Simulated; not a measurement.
# Magnetic orders of MnPt

MnPt in the tetragonal space group P4/mmm, with a = 2.830 Å and c = 3.660 Å. Several collinear patterns were run to self-consistency, and a Heisenberg model was made from the exchange couplings of one of them. Level: LDA.

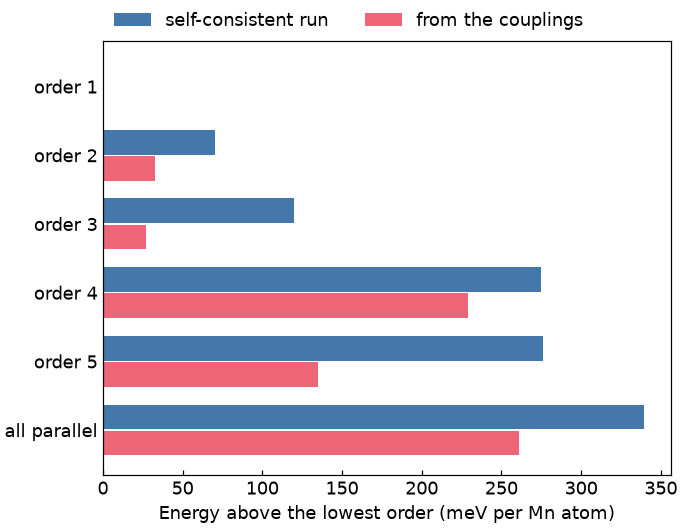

The table tells how many Mn neighbours at a given distance are antiparallel, for the strongest couplings that tell these orders apart (J in meV). Turning one neighbour from parallel to antiparallel adds 2J to the energy per atom. Other couplings, not listed, change the energies by up to 38.8 meV.

| order | of 4 at 2.83 Å (J = −23.7) | of 2 at 3.66 Å (J = 15.5) | of 4 at 4.00 Å (J = 2.46) | of 8 at 4.63 Å (J = −3.96) | of 8 at 5.42 Å (J = −8.20) | self-consistent (meV) | from couplings (meV) |
| --- | --- | --- | --- | --- | --- | --- | --- |
| order 1 | 4 | 0 | 0 | 8 | 0 | 0.00 | 0.00 |
| order 2 | 4 | 2 | 0 | 0 | 8 | 70.6 | 33.0 |
| order 3 | 2 | 0 | 4 | 4 | 8 | 119.6 | 27.2 |
| order 4 | 2 | 2 | 4 | 4 | 0 | 274.5 | 229.0 |
| order 5 | 0 | 2 | 0 | 8 | 8 | 276.0 | 134.9 |
| all parallel | 0 | 0 | 0 | 0 | 0 | 339.2 | 260.9 |

Of the six collinear orders, order 1 is lowest, 70.6 meV under order 2. The parallel order costs the most, 339.2 meV. Other patterns weren't tried. A model of fixed couplings doesn't carry over well here: taken from small rotations in the lowest state, they are off by up to 141.1 meV, and they swap order 4 and order 5. The measured Néel temperature is about 970 K (arXiv:2003.11569), though the pattern of that order isn't compared here.

Values given without a source come from calculations.

Measured cost of the runs behind these results (LDA, spin-polarised, MnPt, cutoff 420 eV), all on 2 threads of Arm Neoverse V2, shared host:

| run | atoms | k-mesh | wall time |
| --- | --- | --- | --- |
| SCF | 2 | 12×12×10 | 5.8 s |
| SCF | 4 | 12×12×12 | 9.6 s |
| SCF | 4 | 12×12×5 | 5.2 s |
| SCF | 4 | 12×6×10 | 9.9 s |
| SCF | 4 | 6×12×10 | 6.4 s |
| SCF | 4 | 12×9×9 | 11 s |
| SCF, exchange couplings and bands, from a saved state | 4 | 6×12×10 | 10 min |

Each time is that of one step. Some steps read the files of earlier runs, which need not all be listed here.
